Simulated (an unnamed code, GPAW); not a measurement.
## ZrBr (model structure) sheet: optical absorption

Aim: how much light one layer of ZrBr (model structure) absorbs, and at which energies. The structure is a model built here, which may or may not match a known phase. The cell is first relaxed with the unnamed code.

Method: DFT, LDA, plane-wave PAW (GPAW data sets), scalar-relativistic, RPA, optical limit, in GPAW 26.7.0.

### 1. The starting structure

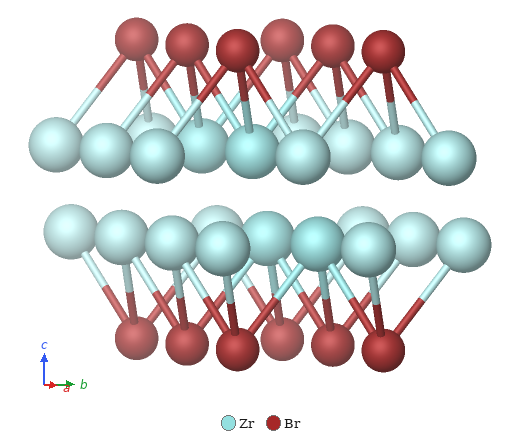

Start, viewed from the side, with the c axis up; zirconium light teal, bromine red. 2×1×1 cells are drawn. Some periodic images of atoms are drawn too.

The cell holds 4 atoms: 2 Zr and 2 Br. Its edges and angles: a = 3.609 Å, b = 3.609 Å, c = 38.384 Å, α = 90.0°, β = 90.0°, γ = 60.0°. All Cl replaced by Br in a single layer of ZrCl. Vacuum lies along c. The height across the vacuum is the one that the program set for its solve, not the one typed.

### 2. Relaxation

Spectra hang on bond lengths, so the cell is first brought to its minimum.

This step: DFT, LDA, plane-wave PAW, default files, scalar-relativistic, relaxation (unnamed code).

input.yaml

```yaml
crystal:
  lattice:
    - [3.6094296019, 0.0, 0.0]
    - [1.8047148009, 3.1258577284, 0.0]
    - [0.0, 0.0, 22.888944]
  atoms:
    - { symbol: Zr, position: [0.3333333333, 0.3333333333, 0.54816426] }
    - { symbol: Zr, position: [0.6666666667, 0.6666666667, 0.45183574] }
    - { symbol: Br, position: [0.0, 0.0, 0.34071272] }
    - { symbol: Br, position: [0.0, 0.0, 0.65928728] }
  periodic: [true, true, false]
kpoints:
  mp_grid: { grid: [7, 7, 1] }
scf:
  occupations: { method: fermi_dirac, width: 0.05 }
hamiltonian:
  xc: lda
output:
  forces: true
  stress: true
relax:
  f_tol: 0.02
  max_steps: 50
  cell: {}
```

On the command line:

```console
$ dft run input.yaml --threads 1 --pin off --max-ram 4096MiB --backend cpu --events-out ev --progress --plain --runs-dir out
```

Numbers of over 12 decimals in the logs are rounded to 6 here.

The log of the run:

```text
Warning: crystal.periodic: the lattice vector that does not repeat stood 0.000° off the slab's normal, 22.889 Å along it as the deck builds it. The run solves the slab on a vector along the normal, 38.384 Å long, with every atom where it was (on the deck's vector they left 15.60 Å outside them, and the widest stretch free of ions among them is 2.54 Å). A fractional position that the run reports is one of the run's ce [...]
crystal.periodic: the lattice vector that does not repeat stood 0.000° off the slab's normal, 22.889 Å along it as the deck builds it. The run solves the slab on a vector along the normal, 38.384 Å long, with every atom where it was (on the deck's vector they left 15.60 Å outside them, and the widest stretch free of ions among them is 2.54 Å). A fractional position that the run reports is one of the run's cell, which [...]
Engine: dft, aarch64-unknown-linux-gnu
Pseudopotentials: kind: paw
Pseudopotential: Zr, paw, valence charge 12, recommended cutoff 420 eV (normal), Zr.paw
Pseudopotential: Br, paw, valence charge 7, recommended cutoff 420 eV (normal), Br.paw
Functional definition: SPW92
  exchange = slater_x
  correlation = pw_c
Crystal: 4 atoms, lattice volume = 433.066 Å³
Basis set: ecut = 420 eV, 8361 PW (Γ)
Bands: 23, of which v1, the nominal top of the filled ones, is band 19 counted from 1 (18 counted from 0)
Symmetry: 12 space group operations
Space group: P-3m1 (ITA 164), of the structure as read, at distance tolerance 7.6e-5 Å
k-points: 8 of 49
Non-local potential: Zr, projectors of the file, l = 0: 3, l = 1: 2, l = 2: 2, l = 3: 2
Non-local potential: Br, projectors of the file, l = 0: 2, l = 1: 2, l = 2: 2
PAW form: soft (Blöchl's): semilocal exchange-correlation on the pseudo side does not see the compensation charge
PAW frozen core: Zr, regenerated for the run's functional, and the local potential with it (the file was generated under x = pbe(κ = 0.804, μ = 0.219515), c = pbe(β = 0.066725))
PAW frozen core: Br, regenerated for the run's functional, and the local potential with it (the file was generated under x = pbe(κ = 0.804, μ = 0.219515), c = pbe(β = 0.066725))
PAW one-centre angular grid: Zr, 590 points (default); XC on 64 Gauss nodes
PAW one-centre angular grid: Br, 110 points (default); XC on 64 Gauss nodes
Initial density: superposition of atomic densities (neutral atoms: chi_scale 0, normalization atom), corrected by the library's trained network
Initial wavefunctions: pseudopotential atomic-orbital guess
Functional: x = slater, c = lda
SCF iter   1: F=—  HF=-13543.899881 eV  |F-HF|=—  |Δ(HF+E_count)|=         —  Δρ=2.55e-3  dr2=3.26e-2  ethr=1.77e-3  ⟨swp⟩=10.9  Hψ=1240  notcnv=0
preconditioner: auto → LDOS  [insulator: Δε(μ)=0.351 eV  Ē_g=5.389 eV  σ=0.050 eV  W_gap=0.86  n_scr=22 (ndim 8)  ℏωp=8.4 eV  f_vac=0.710  D(μ)=0.78/eV (n_scr^D=6)  ε∞_Penn≈3.4  β→1.0]
SCF iter   2: F=—  HF=-13543.913652 eV  |F-HF|=—  |Δ(HF+E_count)|=   1.38e-2  Δρ=1.79e-3  dr2=1.24e-1  ethr=8.57e-5  ⟨swp⟩=3.0  Hψ=456  notcnv=0
SCF iter   3: F=—  HF=-13543.903790 eV  |F-HF|=—  |Δ(HF+E_count)|=   9.86e-3  Δρ=9.87e-4  dr2=3.79e-2  ethr=8.57e-5  ⟨swp⟩=2.5  Hψ=303  notcnv=0
SCF iter   4: F=—  HF=-13543.900436 eV  |F-HF|=—  |Δ(HF+E_count)|=   3.35e-3  Δρ=3.04e-4  dr2=2.80e-3  ethr=8.57e-5  ⟨swp⟩=1.8  Hψ=278  notcnv=0
SCF iter   5: F=—  HF=-13543.900178 eV  |F-HF|=—  |Δ(HF+E_count)|=   2.58e-4  Δρ=4.58e-5  dr2=1.45e-5  ethr=7.37e-6  ⟨swp⟩=2.8  Hψ=302  notcnv=0
SCF iter   6: F=—  HF=-13543.900216 eV  |F-HF|=—  |Δ(HF+E_count)|=   3.83e-5  Δρ=1.28e-5  dr2=1.09e-6  ethr=3.82e-8  ⟨swp⟩=3.6  Hψ=460  notcnv=0
SCF iter   7: F=-13543.900217 eV  HF=-13543.900216 eV  |F-HF|=1.24e-7  |Δ(HF+E_count)|=   2.38e-7  Δρ=4.45e-6  dr2=7.64e-8  ethr=2.63e-10  ⟨swp⟩=6.1  Hψ=1142  notcnv=0
SCF 1 converged in 7 iterations: F = -13543.900217 eV  dr2 = 7.64e-8
  greatest PAW one-centre occupation: 0.997 electrons in one spin orbital (limit 2), on the Zr atom at site 1 (counted from 0), in its partial waves of l = 0
relax step   1: F+E_penalty+E_count = -13543.90021651 eV  Δ(F+E_penalty+E_count) = +0.000e0 eV  max|allowed force component| = 3.081e0 eV/Å  Δτ_max = 0.0000 Å  P = -8.804 N/m  Ω = 433.066 Å³  fix = [c, alpha, beta]  reactions: c -0.000 N/m  (7 SCF iters, dr2 threshold 1.00e-7 eV, accepted)
Crystal: 4 atoms, lattice volume = 425.742 Å³
Basis set: ecut = 420 eV, 8187 PW (Γ)
Initial density: handed on by an earlier stage of this run
Initial wavefunctions: those handed on with the density
SCF iter   1: F=—  HF=-13545.756467 eV  |F-HF|=—  |Δ(HF+E_count)|=         —  Δρ=7.45e-3  dr2=1.53e0  ethr=3.10e-3  ⟨swp⟩=15.2  Hψ=1316  notcnv=0
preconditioner: auto → LDOS  [insulator: Δε(μ)=0.317 eV  Ē_g=6.090 eV  σ=0.050 eV  W_gap=0.84  n_scr=22 (ndim 8)  ℏωp=8.4 eV  f_vac=0.721  D(μ)=0.80/eV (n_scr^D=6)  ε∞_Penn≈2.9  β→1.0]
SCF iter   2: F=—  HF=-13547.939022 eV  |F-HF|=—  |Δ(HF+E_count)|=    2.18e0  Δρ=1.85e-2  dr2=1.37e1  ethr=3.10e-3  ⟨swp⟩=5.1  Hψ=508  notcnv=0  defer=1  recentre
SCF iter   3: F=—  HF=-13545.530491 eV  |F-HF|=—  |Δ(HF+E_count)|=    2.41e0  Δρ=2.02e-3  dr2=1.75e-2  ethr=3.10e-3  ⟨swp⟩=4.1  Hψ=441  notcnv=0
SCF iter   4: F=—  HF=-13545.527337 eV  |F-HF|=—  |Δ(HF+E_count)|=   3.15e-3  Δρ=1.20e-3  dr2=2.02e-2  ethr=4.60e-5  ⟨swp⟩=4.4  Hψ=582  notcnv=0
SCF iter   5: F=—  HF=-13545.523933 eV  |F-HF|=—  |Δ(HF+E_count)|=   3.40e-3  Δρ=4.17e-4  dr2=3.70e-3  ethr=4.60e-5  ⟨swp⟩=2.2  Hψ=297  notcnv=0
SCF iter   6: F=—  HF=-13545.523601 eV  |F-HF|=—  |Δ(HF+E_count)|=   3.32e-4  Δρ=6.42e-5  dr2=2.54e-5  ethr=9.73e-6  ⟨swp⟩=2.9  Hψ=295  notcnv=0
SCF iter   7: F=—  HF=-13545.523646 eV  |F-HF|=—  |Δ(HF+E_count)|=   4.49e-5  Δρ=2.75e-5  dr2=7.51e-6  ethr=6.69e-8  ⟨swp⟩=3.9  Hψ=453  notcnv=0
SCF iter   8: F=-13545.523645 eV  HF=-13545.523645 eV  |F-HF|=6.53e-8  |Δ(HF+E_count)|=   1.16e-6  Δρ=4.94e-6  dr2=1.42e-7  ethr=1.05e-9  ⟨swp⟩=5.5  Hψ=1109  notcnv=0
SCF 2 converged in 8 iterations: F = -13545.523645 eV  dr2 = 1.42e-7
relax step   2: F+E_penalty+E_count = -13545.52364511 eV  Δ(F+E_penalty+E_count) = -1.623e0 eV  max|allowed force component| = 2.044e0 eV/Å  Δτ_max = 0.1949 Å  P = -9.382 N/m  Ω = 425.742 Å³  energy of the carried Pulay correction = +2.234e-4 eV  fix = [c, alpha, beta]  reactions: c -0.000 N/m  (8 SCF iters, dr2 threshold 4.00e-7 eV, accepted)
Crystal: 4 atoms, lattice volume = 417.064 Å³
Basis set: ecut = 420 eV, 8067 PW (Γ)
iter 1 solved again at ethr=1.82e-3 eV; its pass at ethr=3.10e-3 eV (dr2=6.93e-1 eV) is discarded
SCF iter   1: F=—  HF=-13546.393119 eV  |F-HF|=—  |Δ(HF+E_count)|=         —  Δρ=5.12e-3  dr2=6.82e-1  ethr=1.82e-3  ⟨swp⟩=2.0  Hψ=1517  notcnv=0
preconditioner: auto → LDOS  [metal: Δε(μ)=0.099 eV  Ē_g=6.839 eV  σ=0.050 eV  W_gap=0.44  n_scr=22 (ndim 8)  ℏωp=8.5 eV  f_vac=0.731  D(μ)=1.94/eV (n_scr^D=10)  β→1.0]
SCF iter   2: F=—  HF=-13546.687717 eV  |F-HF|=—  |Δ(HF+E_count)|=   2.95e-1  Δρ=8.92e-3  dr2=2.20e0  ethr=1.79e-3  ⟨swp⟩=4.1  Hψ=460  notcnv=0  recentre
SCF iter   3: F=—  HF=-13546.284473 eV  |F-HF|=—  |Δ(HF+E_count)|=   4.03e-1  Δρ=7.32e-4  dr2=9.57e-3  ethr=1.79e-3  ⟨swp⟩=3.4  Hψ=449  notcnv=0
SCF iter   4: F=—  HF=-13546.280336 eV  |F-HF|=—  |Δ(HF+E_count)|=   4.14e-3  Δρ=2.13e-4  dr2=2.77e-4  ethr=2.52e-5  ⟨swp⟩=3.4  Hψ=429  notcnv=0
SCF iter   5: F=—  HF=-13546.280362 eV  |F-HF|=—  |Δ(HF+E_count)|=   2.63e-5  Δρ=6.00e-5  dr2=3.51e-5  ethr=7.29e-7  ⟨swp⟩=2.9  Hψ=344  notcnv=0
SCF iter   6: F=—  HF=-13546.280366 eV  |F-HF|=—  |Δ(HF+E_count)|=   3.43e-6  Δρ=1.87e-5  dr2=1.98e-6  ethr=9.23e-8  ⟨swp⟩=3.5  Hψ=403  notcnv=0
SCF iter   7: F=-13546.280366 eV  HF=-13546.280366 eV  |F-HF|=4.39e-8  |Δ(HF+E_count)|=   4.56e-7  Δρ=4.54e-6  dr2=9.29e-8  ethr=1.05e-9  ⟨swp⟩=7.5  Hψ=958  notcnv=0
SCF 3 converged in 7 iterations: F = -13546.280366 eV  dr2 = 9.29e-8
relax step   3: F+E_penalty+E_count = -13546.28036633 eV  Δ(F+E_penalty+E_count) = -7.567e-1 eV  max|allowed force component| = 1.161e0 eV/Å  Δτ_max = 0.1945 Å  P = -7.236 N/m  Ω = 417.064 Å³  energy of the carried Pulay correction = +4.931e-4 eV  fix = [c, alpha, beta]  reactions: c -0.000 N/m  (7 SCF iters, dr2 threshold 4.00e-7 eV, accepted)
[...]
relax step   4: F+E_penalty+E_count = -13546.69733847 eV  Δ(F+E_penalty+E_count) = -4.170e-1 eV  max|allowed force component| = 8.010e-1 eV/Å  Δτ_max = 0.1922 Å  P = -2.476 N/m  Ω = 403.314 Å³  energy of the carried Pulay correction = +9.318e-4 eV  fix = [c, alpha, beta]  reactions: c -0.000 N/m  (8 SCF iters, dr2 threshold 4.00e-7 eV, accepted)
[...]
relax step   5: F+E_penalty+E_count = -13546.77284927 eV  Δ(F+E_penalty+E_count) = -7.551e-2 eV  max|allowed force component| = 1.066e-1 eV/Å  Δτ_max = 0.0754 Å  P = +0.435 N/m  Ω = 393.673 Å³  energy of the carried Pulay correction = +1.248e-3 eV  fix = [c, alpha, beta]  reactions: c +0.000 N/m  (7 SCF iters, dr2 threshold 4.00e-7 eV, accepted)
[...]
relax step   6: F+E_penalty+E_count = -13546.77618107 eV  Δ(F+E_penalty+E_count) = -3.332e-3 eV  max|allowed force component| = 4.890e-2 eV/Å  Δτ_max = 0.0307 Å  P = +0.075 N/m  Ω = 393.079 Å³  energy of the carried Pulay correction = +1.268e-3 eV  fix = [c, alpha, beta]  reactions: c +0.000 N/m  (6 SCF iters, dr2 threshold 4.00e-7 eV, accepted)
[...]
relax step   7: F+E_penalty+E_count = -13546.77650162 eV  Δ(F+E_penalty+E_count) = -3.205e-4 eV  max|allowed force component| = 5.115e-3 eV/Å  Δτ_max = 0.0074 Å  P = -0.048 N/m  Ω = 394.112 Å³  energy of the carried Pulay correction = +1.234e-3 eV  fix = [c, alpha, beta]  reactions: c -0.000 N/m  (5 SCF iters, dr2 threshold 1.49e-7 eV, accepted)
Initial wavefunctions: pseudopotential atomic-orbital guess (no wavefunctions were taken with the density)
iter 1 solved again at ethr=1.60e-7 eV; its pass at ethr=3.10e-3 eV (dr2=6.08e-5 eV) is discarded
SCF iter   1: F=—  HF=-13546.775174 eV  |F-HF|=—  |Δ(HF+E_count)|=         —  Δρ=4.65e-5  dr2=1.10e-6  ethr=1.60e-7  ⟨swp⟩=6.9  Hψ=2271  notcnv=0
preconditioner: auto → LDOS  [insulator: Δε(μ)=0.386 eV  Ē_g=7.677 eV  σ=0.050 eV  W_gap=0.83  n_scr=22 (ndim 8)  ℏωp=8.8 eV  f_vac=0.742  D(μ)=0.71/eV (n_scr^D=6)  ε∞_Penn≈2.3  β→1.0]
SCF iter   2: F=—  HF=-13546.775052 eV  |F-HF|=—  |Δ(HF+E_count)|=   1.22e-4  Δρ=3.15e-6  dr2=4.41e-8  ethr=2.91e-9  ⟨swp⟩=3.9  Hψ=466  notcnv=0
SCF iter   3: F=—  HF=-13546.775052 eV  |F-HF|=—  |Δ(HF+E_count)|=   1.08e-8  Δρ=2.63e-6  dr2=9.66e-8  ethr=1.16e-10  ⟨swp⟩=3.4  Hψ=442  notcnv=0
SCF iter   4: F=—  HF=-13546.775052 eV  |F-HF|=—  |Δ(HF+E_count)|=   1.83e-8  Δρ=8.35e-7  dr2=1.95e-8  ethr=1.16e-10  ⟨swp⟩=3.0  Hψ=340  notcnv=0
SCF iter   5: F=—  HF=-13546.775052 eV  |F-HF|=—  |Δ(HF+E_count)|=   3.10e-9  Δρ=1.20e-7  dr2=7.80e-11  ethr=5.14e-11  ⟨swp⟩=2.8  Hψ=299  notcnv=0
SCF iter   6: F=-13546.775052 eV  HF=-13546.775052 eV  |F-HF|=1.09e-10  |Δ(HF+E_count)|=  4.91e-11  Δρ=4.98e-8  dr2=1.08e-11  ethr=1.00e-12  ⟨swp⟩=11.9  Hψ=1525  notcnv=0
SCF 8 converged in 6 iterations: F = -13546.775052 eV  dr2 = 1.08e-11
relax step   8: F+E_penalty+E_count = -13546.77505167 eV  Δ(F+E_penalty+E_count) = +1.450e-3 eV  max|allowed force component| = 5.237e-3 eV/Å  Δτ_max = 0.0000 Å  P = -0.047 N/m  Ω = 394.112 Å³  fix = [c, alpha, beta]  reactions: c -0.000 N/m  stress off target by 4.73e-2 N/m on what of the cell is left free  SCF on the basis re-selected at this cell (its energy is not comparable with the rows above)  (6 SCF iters)
basis re-selected at this cell: Δ(F+E_penalty+E_count) = +1.450e-3 eV, ΔP = +0.001 N/m vs the last step (what re-selecting the basis moved, of the pressure what is left beyond the Pulay correction that the steps carried, after the strain that the cell walked since its last selection, with what the two solves' SCF thresholds leave and, on support functions, any second-order correction that the steps lacked; it is no measure of the basis error at this ecutwfc). The dense FFT grid was sized anew with the basis: this SCF ran on 24×24×270 points, the steps before it on 25×25×270, so part of this shift can come from that change (see relax.cell in the input reference). [rest of the remark cut]
SCF converged after 6 iterations
Free energy (F): -13546.775052 eV
Harris-Foulkes:  -13546.775052 eV  (|F-HF|=1.09e-10)
Internal energy: -13546.768942 eV  (E = F + TS)
E sigma→0 (E₀):  -13546.771997 eV
Entropy (-TS):   -0.006110 eV (-1.527 meV/atom)
Fermi energy:    -3.772687 eV
--- Per-component energies (eV) ---
  E_band       = -808.859039
  E_kinetic    = 937.568108
  E_local      = -92803.575912  (includes V_loc(G=0)·N_el)
  E_nonlocal   = 312.058847
  E_hartree    = 45764.838472
  E_xc         = -845.057455
  E_vxc        = -593.038148  (∫ρ·V_xc dr)
  E_paw        = -10019.926391  (= ΣΔE_a)
  E_vpaw       = -191.548463  (= ΣTr[D̂ρ^β])
  E_aug_tail   = 0.000046  (compensation charges beyond the density's cutoff)
  E_ewald      = 43106.171520
  E_core_change = 1.153824  (= ΣΔE_core)
  E_smearing   = -0.006110  (= −TS)
  E_closure    = 0.000000  (closes the sum)
  Σ components = -13546.775052   (vs F -13546.775052, Δ=0.00e0)
--- Forces (eV/Å), atoms counted from 1 ---
  atom   1  Zr    -0.00000000    -0.00000000     0.00523707
  atom   2  Zr     0.00000000     0.00000000    -0.00523707
  atom   3  Br     0.00000000     0.00000000     0.00416778
  atom   4  Br    -0.00000000     0.00000000    -0.00416778
  max |Σ_I F_I| component: 1.85e-17 eV/Å
--- 2D stress c σ (N/m, compression-positive) ---
       -0.047274       0.000000       0.000000
        0.000000      -0.047274       0.000000
        0.000000       0.000000      -0.000000
  P = ½ c Tr σ = -0.0473 N/m
--- Relaxed structure (7 steps of the walk, 7 accepted, 1 SCFs on fresh bases) ---
  F+E_penalty+E_count = -13546.77505167 eV   max|allowed force component| = 5.237e-3 eV/Å   (the final SCF, on the basis selected at the relaxed cell)
  cell:  # Å, volume = 394.1118 Å³
    - [3.443271, 2.7538630420426e-11, 0]
    - [1.721635, 2.981960, 0]
    - [0, 0, 38.383671]
  atoms:
    - { symbol: Zr, position: [0.333333, 0.333333, 0.328419] }
    - { symbol: Zr, position: [0.666667, 0.666667, 0.267901] }
    - { symbol: Br, position: [0, 0, 0.219531] }
    - { symbol: Br, position: [0, 0, 0.376788] }
```

It took 36 s on 1 thread of Arm Neoverse V2, shared host; peak memory 0.5 GiB.

With the open boundary the program solves in a cell lengthened to 38.4 Å along the normal; volumes below are of that cell.

The steps of the relaxation:

| step | energy less that of the first step (eV) | largest force component (eV/Å) | volume (Å³) |
| --- | --- | --- | --- |
| 1 | 0.0000 | 3.0810 | 433.07 |
| 2 | -1.6234 | 2.0437 | 425.74 |
| 3 | -2.3801 | 1.1614 | 417.06 |
| 4 | -2.7971 | 0.8010 | 403.31 |
| 5 | -2.8726 | 0.1066 | 393.67 |
| 6 | -2.8760 | 0.0489 | 393.08 |
| 7 | -2.8763 | 0.0051 | 394.11 |
| 8* | -2.8748 | 0.0052 | 394.11 |

Relaxation steps marked * repeat the geometry before them on a plane-wave basis chosen anew for their cell, so energy and pressure can jump there.

Forces are held to the 12 operations that the run works with; a distortion that breaks them can't arise in this run.

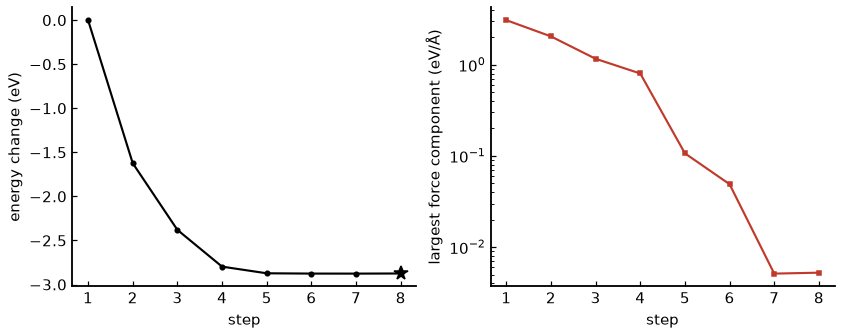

Energy and largest force along the relaxation. Stars mark steps on a basis chosen anew.

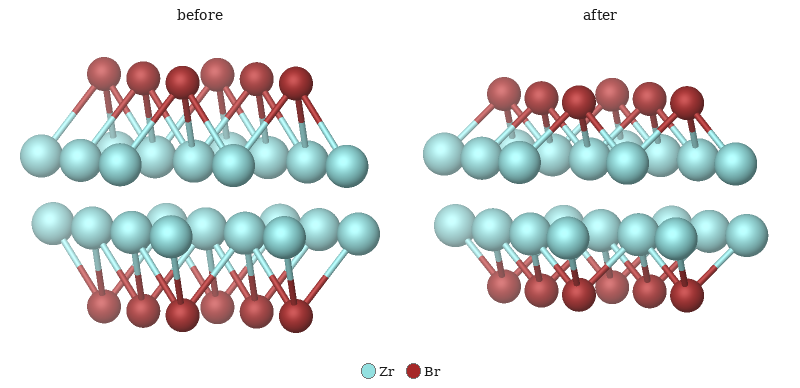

The structure before and after the relaxation, drawn at the same scale.

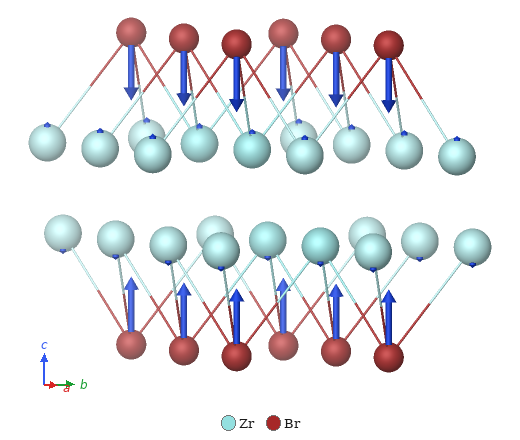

Displacements in the relaxation, exaggerated, measured against the changing cell; the longest in the cell stands for 0.63 Å. 2×1×1 cells are drawn. Some periodic images of atoms are drawn too.

```csv
cell as run,before,after,change
a (Å),3.609,3.443,-4.6 %
b (Å),3.609,3.443,-4.6 %
```

The atoms that moved most (Å, along periodic axes as changes of fractional coordinates times the final cell, across vacuum about the mean position):

| atom | dx | dy | dz | length |
| --- | --- | --- | --- | --- |
| Br4 | 0.000 | 0.000 | -0.628 | 0.628 |
| Br3 | 0.000 | 0.000 | 0.628 | 0.628 |
| Zr2 | 0.000 | 0.000 | -0.059 | 0.059 |
| Zr1 | 0.000 | 0.000 | 0.059 | 0.059 |

Final coordinates:

```xyz
4
Lattice="3.4433 0.0000 0.0000 1.7216 2.9820 0.0000 0.0000 0.0000 38.3837" Properties=species:S:1:pos:R:3
Zr    1.7216    0.9940   12.6059
Zr    3.4433    1.9880   10.2830
Br    0.0000    0.0000    8.4264
Br    0.0000    0.0000   14.4625
```

The relaxation ends with a largest force component of 0.0052 eV/Å.

(Part 1 of 2 ends here.)

[Machine, clock and banner lines and Python warnings are left out of the logs.]

[Logs are printed without paths, hosts, clocks, repeated set-up lines and the standing remarks that a program may print on its own settings, such as how far it seeks lower states.]

[Hosts, paths, dates, database ids (printed as entryN), source tags and the programs' standing remarks are cut or masked in the printed files.]
